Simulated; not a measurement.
# MgCo3C (Pm-3m): from the cell to its phonons, part 3 of 4

Wanted: phonon frequencies of MgCo3C (Pm-3m) and what follows from them.

DFT PBEsol, scalar-relativistic, plane waves, PAW; PAW set soft_1.

So far. Step 6 (The orders compared): The start carried on is the ferromagnetic one. Step 8 (Tight relaxation): The forces vanish by symmetry and the pressure is -0.003 GPa, within the tolerances set. The cell now holds 10.36 Å³/atom. The relaxed cell has a = 3.728 Å (conventional setting).

### 9. Modes at Γ

The zone centre comes first: it holds the modes that light can see, as far as symmetry allows. No field response is asked, since the mesh shows no gap.

Contents of input.yaml:

```yaml
crystal:
  lattice:
    - [3.7277790564, 0.0, 0.0]
    - [0.0, 3.7277790564, 0.0]
    - [0.0, 0.0, 3.7277790564]
  atoms:
    - { symbol: Mg, position: [0.0, 0.0, 0.0] }
    - { symbol: Co, position: [0.0, 0.5, 0.5], spin: 0.38 }
    - { symbol: Co, position: [0.5, 0.0, 0.5], spin: 0.38 }
    - { symbol: Co, position: [0.5, 0.5, 0.0], spin: 0.38 }
    - { symbol: C, position: [0.5, 0.5, 0.5] }
kpoints:
  mp_grid: { grid: [12, 12, 12] }
hamiltonian:
  xc: pbesol
  pseudopotentials: { kind: paw, paw: { folder: soft_1 }, xc_functional: pbe }
scf:
  occupations: { method: gaussian, width: 0.15 }
output:
  eigenvalues: true
  populations: true
magnetization:
  spin_polarized: true
phonons:
  method: dfpt
```

Launch:

```sh
dft run input.yaml --threads 4 --pin off --max-ram 10240MiB --backend cpu --events-out ev --progress --plain --runs-dir out
```

Numbers of over 12 decimals in the logs are rounded to 6 here.

What it wrote:

```text
zone centre: on kpoints.mp_grid the ground state, and the responses unless they are solved on pairs of k-points, stand on 343 of the mesh's 1728 k-points, reduced under 8 symmetry operations, with k and −k counted as one. Each operation leaves every solved displacement unchanged or reverses it
[...]
Crystal: 5 atoms, lattice volume = 51.802 Å³
Basis set: ecut = 420 eV, 1021 PW (Γ), exchange–correlation on 50×50×50 points (8 copies of the dense FFT grid, shifted against one another)
Bands: 40, of which v1, the nominal top of the filled ones, is band 33 counted from 1 (32 counted from 0)
Symmetry: 48 space group operations
[...]
k-points: 84 of 1728
[...]
Starting moments: Σ|m| = 1.14 μB on 3 of 5 sites
[...]
SCF 1 converged in 13 iterations: F = -17438.273050 eV  dr2 = 4.97e-9
[...]
a single point of the input's cell can leave the moments in the input for a lower state (scf.lower_state_search): this run first made a single point of its cell. This run's own SCFs start from the density of the state that the single point found, with the moments in the input. The single point stayed on the moments in the input.
k-points: 343 of 1728 (irreducible under 8 space group operations)
[...]
Stability of the state it starts from, as read at its close in the collinear treatment: not read negative (Ritz values of 1 − χ₀K, real part plus size of imaginary part, from 0.78 to 0.88, by its mixing steps under the symmetry group of the SCF that read it); its run was given moments
[...]
SCF iter   8: F=-17438.273050 eV  HF=-17438.273050 eV  |F-HF|=3.64e-12  |Δ(HF+E_count)|=  3.64e-12  Δρ=3.42e-9 (↑3.42e-9 ↓3.21e-9)  dr2=1.68e-14  dr2_m=1.61e-16  M=0.984 μB ∫|m|=1.251 μB  ethr=1.00e-12  ⟨swp⟩=4.0  Hψ=114489  notcnv=0
SCF 2 converged in 8 iterations: F = -17438.273050 eV  dr2 = 1.68e-14
[...]
DFPT response loops at Γ: preconditioner auto → Kerker (q_TF=auto, 2.833 Å⁻¹) (partly filled bands, converged f_vac=0.000); β = 1.00, the filter's whole step (`scf.mixing.beta` (0.30) is not read by the response loops under this deck's `scf.mixing.preconditioner`; to damp them name `kerker` or `kerker_dos`, under which they read `scf.mixing.beta`, and type it under 1.00, their step now; both keys bind the ground state too); Broyden in place of MSR1
SCF converged after 8 iterations
Magnetization: 0.9844 μB (32.9922 up, 32.0078 down)
Absolute magnetization: 1.2508 μB (∫|ρ↑−ρ↓|, with the PAW one-centre terms)
[...]
Per-site moments (μB) at R_I (Å): [(-0.019963, 1.087324), (0.349681, 0.768854), (0.349681, 0.768854), (0.349681, 0.768854), (-0.031703, 0.768854)]
Free energy (F): -17438.273050 eV
[...]
Internal energy: -17438.237626 eV  (E = F + TS)
E sigma→0 (E₀):  -17438.255338 eV
Entropy (-TS):   -0.035423 eV (-7.085 meV/atom)
Fermi energy:    15.520248 eV
[...]
--- Band table (eV; the first three rows and the last of 686) ---
  k-point 0 ↑: bands = [... 29 lower, 14.6215, 14.6215, 15.3587, 15.3587, 15.3587, 15.5399, 20.0802, 21.2846, ... 3 higher]
  k-point 1 ↑: bands = [... 29 lower, 14.6248, 14.6248, 15.3588, 15.4065, 15.4065, 15.5099, 20.1074, 20.8037, ... 3 higher]
  k-point 2 ↑: bands = [... 29 lower, 14.6283, 14.6283, 15.3589, 15.4211, 15.5484, 15.5484, 20.1892, 20.4033, ... 3 higher]
  k-point 342 ↓: bands = [... 29 lower, 14.6961, 15.2608, 15.2608, 15.8731, 15.8731, 15.8731, 17.9421, 17.9421, ... 3 higher]
--- Phonons (Γ-DFPT): 4 representative perturbations + reference, on 343 of 1728 k-points (Σ response iterations 12) ---
  k mesh reduced under 8 symmetry operations, with k and −k counted as one. Each operation leaves every solved displacement unchanged or reverses it
  ASR residual: 2.885e-5 → 0.000e0 eV/Å²; symmetrization residual: 1.661e-6 eV/Å²
  ASR residual per site (eV/Å²): 2.88e-5 4.71e-6 4.71e-6 4.71e-6 8.86e-6
  Γ frequencies (cm⁻¹): 0.00 0.00 0.00 166.34 166.34 166.34 209.55 209.55 209.55 319.55 319.55 319.55 617.68 617.68 617.68
  non-analytic LO–TO correction: not included (Born effective charges unavailable; polar crystals: no LO–TO splitting at Γ)
--- Löwdin populations: 5 sites ---
  site symbol       q [e]    m [muB]
     0     Mg      8.9388    -0.0108
     1     Co     16.7179     0.3695
     2     Co     16.7179     0.3695
     3     Co     16.7179     0.3695
     4      C      5.0052    -0.0527
  spilling = 0.013882 (of n_electrons = 65.000000)
```

Elapsed: 2.9 min, on 4 threads of Arm Neoverse V2, shared host; peak memory 3.6 GiB; 11 min of CPU time.

The column dr2 measures how far the density is from self-consistency, as an energy; F and HF (Harris–Foulkes) agree once it is small.

This step gave:

```yaml
sum_rule_residual_before_enforcement: 2.88e-5 eV/Å²
point_group: m-3m
highest_optical_mode_at_the_zone_centre_no_lo_to_term: 617.7 cm⁻¹
lowest_optical_zone_centre_mode: 166.3 cm⁻¹
```

Patterns of degenerate modes are one choice out of their space. The modes at Γ (shares of kinetic energy by element, %):

| mode | frequency (cm⁻¹) | symmetry | Mg % | Co % | C % |
| --- | --- | --- | --- | --- | --- |
| 1 | 0.0 | acoustic | 11 | 83 | 6 |
| 2 | 0.0 | acoustic | 11 | 83 | 6 |
| 3 | 0.0 | acoustic | 11 | 83 | 6 |
| 4 | 166.3 | T1u | 8 | 76 | 15 |
| 5 | 166.3 | T1u | 8 | 76 | 15 |
| 6 | 166.3 | T1u | 8 | 76 | 15 |
| 7 | 209.6 | T2u | 0 | 100 | 0 |
| 8 | 209.6 | T2u | 0 | 100 | 0 |
| 9 | 209.6 | T2u | 0 | 100 | 0 |
| 10 | 319.6 | T1u | 80 | 19 | 0 |
| 11 | 319.6 | T1u | 80 | 19 | 0 |
| 12 | 319.6 | T1u | 80 | 19 | 0 |
| 13 | 617.7 | T1u | 0 | 21 | 79 |
| 14 | 617.7 | T1u | 0 | 21 | 79 |
| 15 | 617.7 | T1u | 0 | 21 | 79 |

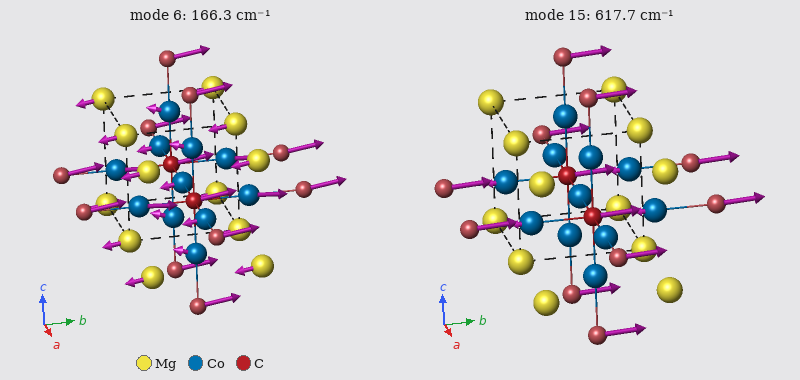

Displacement patterns of modes 6 and 15 at Γ; arrows are exaggerated. 2×1×1 cells are drawn. Some periodic images of atoms are drawn too.

Before it was imposed, the acoustic sum rule was missed by 2.9e-5 eV/Å². Small misses are needed for a sound result but don't prove that mesh and cutoff are converged. The lowest optical mode is real, 166 cm⁻¹.

### 10. The dispersion

Stability and thermal properties need the whole zone. Linear response on a 2×2×2 q mesh gives force constants as far as a supercell of that size would.

input.yaml, as its differences from that of step 9:

```diff
@@ -25 +25,8 @@
   method: dfpt
+  qmesh: [2, 2, 2]
+  temperatures: { t_max: 1000, t_step: 50 }
+  qpath:
+    path:
+      - [[0.0, 0.0, 0.0], [0.0, 0.5, 0.0], [0.5, 0.5, 0.0], [0.0, 0.0, 0.0], [0.5, 0.5, 0.5], [0.0, 0.5, 0.0]]
+      - [[0.5, 0.5, 0.5], [0.5, 0.5, 0.0]]
+    npoints: 10
```

What it wrote:

```text
[...]
Crystal: 5 atoms, lattice volume = 51.802 Å³
Basis set: ecut = 420 eV, 1021 PW (Γ), exchange–correlation on 50×50×50 points (8 copies of the dense FFT grid, shifted against one another)
Bands: 40, of which v1, the nominal top of the filled ones, is band 33 counted from 1 (32 counted from 0)
Symmetry: 48 space group operations
[...]
k-points: 84 of 1728
[...]
Starting moments: Σ|m| = 1.14 μB on 3 of 5 sites
[...]
SCF 1 converged in 13 iterations: F = -17438.273050 eV  dr2 = 4.97e-9
[...]
SCF iter   8: F=-17438.273050 eV  HF=-17438.273050 eV  |F-HF|=1.09e-11  |Δ(HF+E_count)|=    0.00e0  Δρ=2.17e-8 (↑2.00e-8 ↓2.17e-8)  dr2=6.27e-13  dr2_m=4.01e-16  M=0.984 μB ∫|m|=1.251 μB  ethr=1.00e-12  ⟨swp⟩=4.0  Hψ=27923  notcnv=0
SCF 2 converged in 8 iterations: F = -17438.273050 eV  dr2 = 6.27e-13
[...]
SCF iter   9: F=-17438.273050 eV  HF=-17438.273050 eV  |F-HF|=7.28e-12  |Δ(HF+E_count)|=  3.64e-12  Δρ=5.46e-8 (↑5.42e-8 ↓5.46e-8)  dr2=4.17e-12  dr2_m=1.85e-15  M=0.984 μB ∫|m|=1.251 μB  ethr=1.00e-12  ⟨swp⟩=2.0  Hψ=9692  notcnv=0
SCF 3 converged in 9 iterations: F = -17438.273050 eV  dr2 = 4.17e-12
phonons: the bands overlap, so this run is a metal and interpolates without the dipole-dipole term. If the crystal is really an insulator or semiconductor, its LO-TO splitting is missing
NSCF: frozen V_eff on 84 k-points
[...]
DFPT response loops at q = (0, 0, 0) (fractional): preconditioner auto → Kerker (q_TF=auto, 2.833 Å⁻¹) (partly filled bands, converged f_vac=0.000); β = 1.00, the filter's whole step (`scf.mixing.beta` (0.30) is not read by the response loops under this deck's `scf.mixing.preconditioner`; to damp them name `kerker` or `kerker_dos`, under which they read `scf.mixing.beta`, and type it under 1.00, their step now; both keys bind the ground state too); Broyden in place of MSR1
[...]
SCF converged after 8 iterations
Magnetization: 0.9844 μB (32.9922 up, 32.0078 down)
Absolute magnetization: 1.2508 μB (∫|ρ↑−ρ↓|, with the PAW one-centre terms)
[...]
Per-site moments (μB) at R_I (Å): [(-0.019963, 1.087324), (0.349681, 0.768854), (0.349681, 0.768854), (0.349681, 0.768854), (-0.031703, 0.768854)]
Free energy (F): -17438.273050 eV
[...]
Internal energy: -17438.237626 eV  (E = F + TS)
E sigma→0 (E₀):  -17438.255338 eV
Entropy (-TS):   -0.035423 eV (-7.085 meV/atom)
Fermi energy:    15.520249 eV
[...]
--- Band table (eV; the first three rows and the last of 168) ---
  k-point 0 ↑: bands = [... 29 lower, 14.6215, 14.6215, 15.3587, 15.3587, 15.3587, 15.5399, 20.0802, 21.2846, ... 3 higher]
  k-point 1 ↑: bands = [... 29 lower, 14.6248, 14.6248, 15.3588, 15.4065, 15.4065, 15.5099, 20.1074, 20.8037, ... 3 higher]
  k-point 2 ↑: bands = [... 29 lower, 14.6283, 14.6283, 15.3589, 15.4211, 15.5484, 15.5484, 20.1892, 20.4033, ... 3 higher]
  k-point 83 ↓: bands = [... 29 lower, 14.6961, 15.2608, 15.2608, 15.8731, 15.8731, 15.8731, 17.9421, 17.9421, ... 3 higher]
--- Phonons (Γ-DFPT): 4 representative perturbations + reference (Σ response iterations 12) ---
  ASR residual: 2.999e-5 → 0.000e0 eV/Å²; symmetrization residual: 1.649e-6 eV/Å²
  ASR residual per site (eV/Å²): 3.00e-5 1.32e-5 1.32e-5 1.32e-5 1.30e-5
[...]
--- Phonons (arbitrary-q DFPT): 4 irreducible q on the 2×2×2 mesh ---
  q = [0.0000, 0.0000, 0.0000] (star 1, of the zone-centre solve; hermiticity 1.61e-7, symmetrization 1.63e-12): -0.00 -0.00 0.00 166.34 166.34 166.34 209.55 209.55 209.55 319.55 319.55 319.55 617.68 617.68 617.68
  q = [0.0000, 0.0000, -0.5000] (star 3, 9 solved perturbations in 2646 linear systems a pass and spin channel, the states on 343 of 1728 k-point pairs; hermiticity 1.83e-7, symmetrization 1.12e-11): 136.40 136.40 160.44 160.44 181.18 201.27 203.99 203.99 295.82 311.58 311.58 321.96 614.15 614.15 744.84
[...]
sum rule: each row above includes the acoustic sum rule's correction from the zone centre's row sums; it moved no ω² by more than (0.58 cm⁻¹)²
  mesh force constants: q→R imaginary residual 5.13e-18; ASR residual 2.999e-5 → 0.000e0 eV/Å²; symmetrization residual 1.776e-14 eV/Å²
  interpolated dispersion: 62 rows × 15 modes
  density of states and harmonic sums: on the 18×18×18 q-mesh, interpolated from the force constants of a 2×2×2 supercell (no non-analytic term)
  largest difference from the sums on the solved wave vectors: F 4.80e-2 eV, S 8.03e-5 and C_V 3.22e-5 eV/K
  zero-point energy: 0.294932 eV/cell   skipped modes (ω ≤ 0): 3   left out of the sums: 3.43e-5 of the cell's modes: C_V's classical limit lies that fraction below 3 k_B per atom; for a crystal, a wire or a layer, F and S can be off by more, and a phonons.interpolated_qmesh denser along its periods is the remedy for the sampling
--- Löwdin populations: 5 sites ---
  site symbol       q [e]    m [muB]
     0     Mg      8.9388    -0.0108
     1     Co     16.7179     0.3695
     2     Co     16.7179     0.3695
     3     Co     16.7179     0.3695
     4      C      5.0052    -0.0527
  spilling = 0.013882 (of n_electrons = 65.000000)
```

The job ended after 14 min (4 threads; peak memory 3.7 GiB).

This step gave:

| Item | Value |
| --- | --- |
| sum-rule residual before enforcement | 3.00e-5 eV/Å² |
| lowest frequency on the path | 0 cm⁻¹ |
| highest frequency on the path or at a solved wavevector | 756.7 cm⁻¹ |
| mean frequency | 317.2 cm⁻¹ |
| Debye temperature (second moment) | 691 K |
| logarithmic mean frequency | 269.7 cm⁻¹ |
| lowest mode on the q mesh (acoustic modes at Γ apart) | 136.4 cm⁻¹ |
| zero-point energy per atom | 58.99 meV |
| heat capacity at 300 K | 20.17 J/(mol atoms K) |
| vibrational entropy at 300 K | 21.32 J/(mol atoms K) |
| edges of the widest gap between branches, on path and mesh | 403.7, 611.7 cm⁻¹ |

Frequencies (cm⁻¹) solved at each irreducible wavevector; negative means imaginary. Frequencies by wavevector, by row:

| q in reciprocal lattice units | star | mode 1 | mode 2 | mode 3 | mode 4 | mode 13 | mode 14 | mode 15 |
| --- | --- | --- | --- | --- | --- | --- | --- | --- |
| 0 0 0 | 1 | 0 | 0 | 0 | 166.3 | 617.7 | 617.7 | 617.7 |
| 0 0 -0.5 | 3 | 136.4 | 136.4 | 160.4 | 160.4 | 614.1 | 614.1 | 744.8 |
| 0 -0.5 -0.5 | 3 | 147.9 | 154.8 | 154.8 | 175.3 | 611.7 | 747.6 | 747.6 |
| -0.5 -0.5 -0.5 | 1 | 144.6 | 144.6 | 144.6 | 150.2 | 756.7 | 756.7 | 756.7 |

Interpolated from a 2×2×2 q mesh, rough between the solved points. The phonon branches at the labelled points (cm⁻¹):

| point | branch 1 | branch 2 | branch 3 | branch 4 | branch 12 | branch 13 | branch 14 | branch 15 |
| --- | --- | --- | --- | --- | --- | --- | --- | --- |
| Γ | 0 | 0 | 0 | 166 | 320 | 618 | 618 | 618 |
| X | 136 | 136 | 160 | 160 | 322 | 614 | 614 | 745 |
| M | 148 | 155 | 155 | 175 | 369 | 612 | 748 | 748 |
| Γ | 0 | 0 | 0 | 166 | 320 | 618 | 618 | 618 |
| R | 145 | 145 | 145 | 150 | 404 | 757 | 757 | 757 |
| X | 136 | 136 | 160 | 160 | 322 | 614 | 614 | 745 |
| jump to R | 145 | 145 | 145 | 150 | 404 | 757 | 757 | 757 |
| M | 148 | 155 | 155 | 175 | 369 | 612 | 748 | 748 |

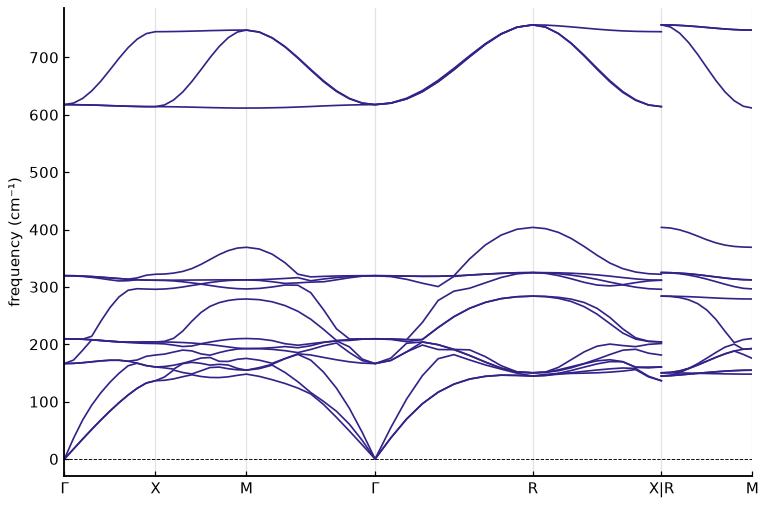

Phonon branches along the path.

The phonon density of states has structure finer than the step of the table below, so its rows give means over 25 cm⁻¹, whole bins alone (the curve runs from 5 to 755 cm⁻¹). Peaks (cm⁻¹: height): 175.0: 0.102, 315.0: 0.171, 615.0: 0.039, 745.0: 0.0395.

Tetrahedra on a 18×18×18 mesh, mean over bins of 10 cm-1. Interpolated from a 2×2×2 q mesh, rough between the solved points. The phonon density of states by wavenumber; means over each step:

| wavenumber (cm⁻¹) | phonon density of states (1/cm⁻¹/cell) |
| --- | --- |
| 25 | 3.0e-4 |
| 50 | 0.00136 |
| 75 | 0.00362 |
| 100 | 0.00857 |
| 125 | 0.0246 |
| 150 | 0.0583 |
| 175 | 0.0890 |
| 200 | 0.0807 |
| 225 | 0.0205 |
| 250 | 0.0177 |
| 275 | 0.0231 |
| 300 | 0.0680 |
| 325 | 0.0660 |
| 350 | 0.0105 |
| 375 | 0.00629 |
| 400 | 0.00131 |
| 425 | 1.2e-5 |
| 450 | 0 |
| 475 | 0 |
| 500 | 0 |
| 525 | 0 |
| 550 | 0 |
| 575 | 0 |
| 600 | 0.00585 |
| 625 | 0.0275 |
| 650 | 0.0169 |
| 675 | 0.0142 |
| 700 | 0.0149 |
| 725 | 0.0202 |

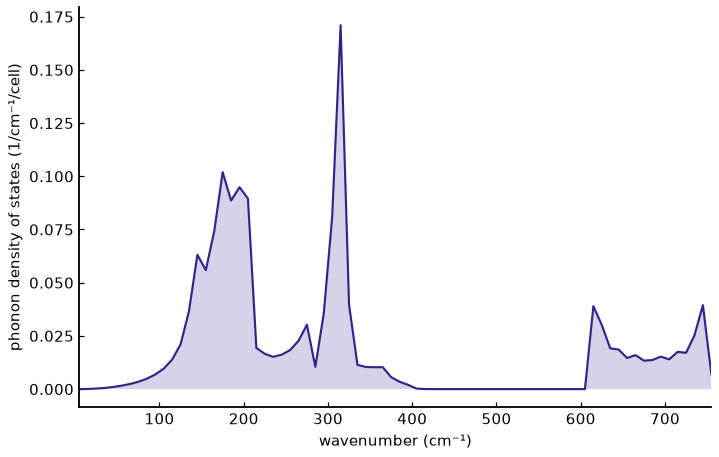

Phonon density of states against wavenumber.

[end of part 3 of 4]

[Logs are printed without paths, hosts, clocks, repeated set-up lines and the standing remarks that a program may print on its own settings, such as how far it seeks lower states.]

[Hosts, paths, dates, database ids (printed as entryN), source tags and the programs' standing remarks are cut or masked in the printed files.]
